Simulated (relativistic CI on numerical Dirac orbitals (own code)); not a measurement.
# La II (La⁺): levels and lines

What are the lowest levels and the strongest lines of La⁺? One CI run answers it; further runs change one setting each.

Program: relativistic CI on numerical Dirac orbitals (own code) version 3. Level of theory: Dirac-Coulomb-Breit CI, KLI orbitals optimised for each configuration, model QED (radiative potential, 1s self-energy scaled to tabulated hydrogen-like ionisation energies), valence Slater integrals scaled by 0.85, P86 correlation energy added to each configuration. These are calculated values, not measurements, unless marked.

## (1) The atom as given

```
ion                       : La⁺ (La II)
nuclear charge            : 57
electrons                 : 56
isotope                   : A = 139
first configuration typed : [Xe] 5d2
```

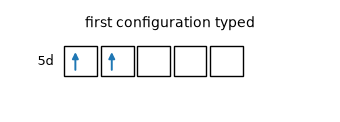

The shells outside the core, filled by Hund's rule for the drawing.

## (2) The main run

The run's settings:

```ini
atom La  Z=57  charge=1  electrons=56
nucleus A=139  rms_radius_fm=4.8550
hamiltonian dirac-coulomb  breit=on  qed=on  c_scale=1
orbitals kli  potential=per-configuration
slater_scale 0.85
correlation p86
mixing on
configurations
  [Xe] 5d2
  [Xe] 5d 6s
  [Xe] 6s2
  [Xe] 4f 6s
  [Xe] 4f 5d
  [Xe] 5d 6p
  [Xe] 6s 6p
  [Xe] 4f2
  [Xe] 5d 5f
  [Xe] 4f 6p
  [Xe] 5d 7s
  [Xe] 5d 5g
  [Xe] 5d 6d
  [Xe] 5d 7p
  [Xe] 4f 5f
  [Xe] 6p2
end
```

Started as:

```bash
python run_levels.py task.json out
```

task.json lists these runs, among others, and the program works through them in turn.

## (4) No correlation estimate

Changes to the settings of step 2:

```diff
@@ -5,3 +5,3 @@
 slater_scale 0.85
-correlation p86
+correlation none
 mixing on
```

## (5) Slater integrals scaled by 0.75

Changes to the settings of step 4:

```diff
@@ -4,4 +4,4 @@
 orbitals kli  potential=per-configuration
-slater_scale 0.85
-correlation none
+slater_scale 0.75
+correlation p86
 mixing on
```

## (6) Without configuration mixing

Changes to the settings of step 5:

```diff
@@ -4,5 +4,5 @@
 orbitals kli  potential=per-configuration
-slater_scale 0.75
+slater_scale 0.85
 correlation p86
-mixing on
+mixing off
 configurations
```

## (7) One common potential

Changes to the settings of step 6:

```diff
@@ -3,6 +3,6 @@
 hamiltonian dirac-coulomb  breit=on  qed=on  c_scale=1
-orbitals kli  potential=per-configuration
+orbitals kli  potential=mean
 slater_scale 0.85
 correlation p86
-mixing off
+mixing on
 configurations
```

(Steps that only read results are left out.)

What does the calculation give? Wanted: lowest level; first excitation; lowest level of the other parity; fastest E1 line; ionisation energy; mean error of paired levels.

As calculated:

| run | time | mean size of shift, levels followed (cm⁻¹) | lowest level | ionisation energy (eV) | mean error to measured (cm⁻¹) |
| --- | --- | --- | --- | --- | --- |
| main run | 2.8 s | 0 | 5d2 3F2 | 11.203 | 2112 |
| no correlation estimate | 2.7 s | 910 | 5d2 3F2 | 10.270 | - |
| Slater integrals scaled by 0.75 | 2.7 s | 341 | 5d2 3F2 | 11.150 | 2020 |
| without configuration mixing | 2.8 s | 1030 | 5d2 3F2 | - | - |
| one common potential | 0.87 s | 329 | 5d2 3F2 | - | - |

The measured ionisation energy (NIST) is 11.185 eV.

```
                                                                        quantity                      value
                                                                    lowest level                    5d2 3F2
                                                                first excitation        5d2 3F3, 687.0 cm⁻¹
                                                lowest level of the other parity   4f 6s 3F°2, 19156.2 cm⁻¹
                                                             levels in the model                        184
fastest E1 line (by rate) to the lowest level among the lowest 183 of 184 levels  161.1 nm, from 5d 5f 3G°3
                                                               ionisation energy                  11.203 eV
                                              ionisation energy, measured (NIST)                  11.185 eV
                                                     mean error of paired levels          2112 cm⁻¹ over 18
```

5d2 3F2 comes out lowest; its LS label holds 91 % and its jj label 84 %; over the low levels the means are 87 and 70 %, so LS coupling describes them better. The ionisation energy from the two ground configurations alone is 0.16 % above the measured value. The largest mover is «without configuration mixing» (1030 cm⁻¹ on average). The run «Slater integrals scaled by 0.75» comes nearer the measured levels than the main run (2020 against 2112 cm⁻¹). The scale of 0.85 was itself chosen against such measured levels. In a near-neutral ion this small CI can misplace whole configurations by 10,000 cm⁻¹ or more, above all where the count of f electrons changes. Lifetimes count radiative decay inside the model alone.

**Sources of the measured values.**

From NIST: ionisation energy of La⁺ 11.185 eV.

Time and hardware: 5 timed runs behind this took 0.87 to 2.8 s of wall time each (median 2.7 s), on one thread (processor not recorded).
